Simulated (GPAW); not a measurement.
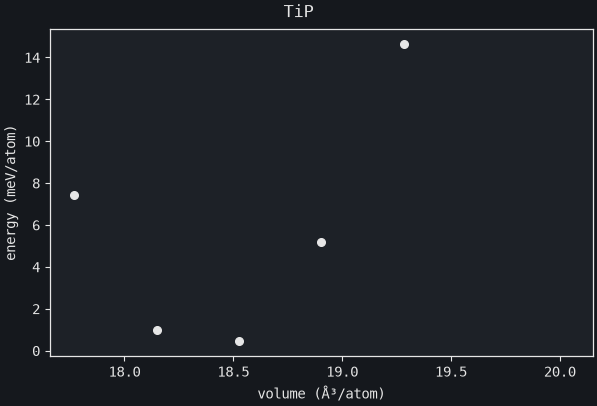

Plotted: energy against volume for TiP, space group P6_3/mmc (No. 194).

Starting cell:
```cif
data_structure
_symmetry_space_group_name_H-M 'P 1'
_symmetry_Int_Tables_number 1
_cell_length_a 4.2339
_cell_length_b 4.2339
_cell_length_c 4.8709
_cell_angle_alpha 90.000
_cell_angle_beta 90.000
_cell_angle_gamma 120.000
_cell_volume 75.62
loop_
_atom_site_label
_atom_site_type_symbol
_atom_site_fract_x
_atom_site_fract_y
_atom_site_fract_z
_atom_site_occupancy
Ti1 Ti 0.33333 0.66667 0.25000 1
Ti2 Ti 0.66667 0.33333 0.75000 1
P1 P 0.66667 0.33333 0.25000 1
P2 P 0.33333 0.66667 0.75000 1
```

Calculation (GPAW 26.7.0): PAW DFT in plane waves, on a grid or in atomic orbitals, no spin polarisation; energies at scaled volumes of the given cell, shape and fractions fixed, counted from the fit's minimum, third-order Birch-Murnaghan fit. Level: PBEsol.

```
         setting                                                value
          k mesh                                                7×7×6
     occupations                                          Fermi–Dirac
  smearing width                                              0.05 eV
      potentials  PAW data sets made by gpaw setup for the functional
     wave cutoff                                               600 eV
program settings                                             basis pw
```

The points at volume 19.66 Å³/atom and 20.04 Å³/atom are left out of the plot. What values does the calculation give there?

```json
{"volume (Å³/atom)": "19.66", "energy (meV/atom)": "28.44"}
{"volume (Å³/atom)": "20.04", "energy (meV/atom)": "46.08"}
```

Limits of the calculation: shape and atomic fractions are frozen while scaling, which makes layered, chain and framework solids too stiff.

Timing: the PBEsol equation of state behind this (4 atoms in its input) took 4.4 min on one thread of AMD EPYC 7R13 (Zen 3). The host was shared with other jobs.
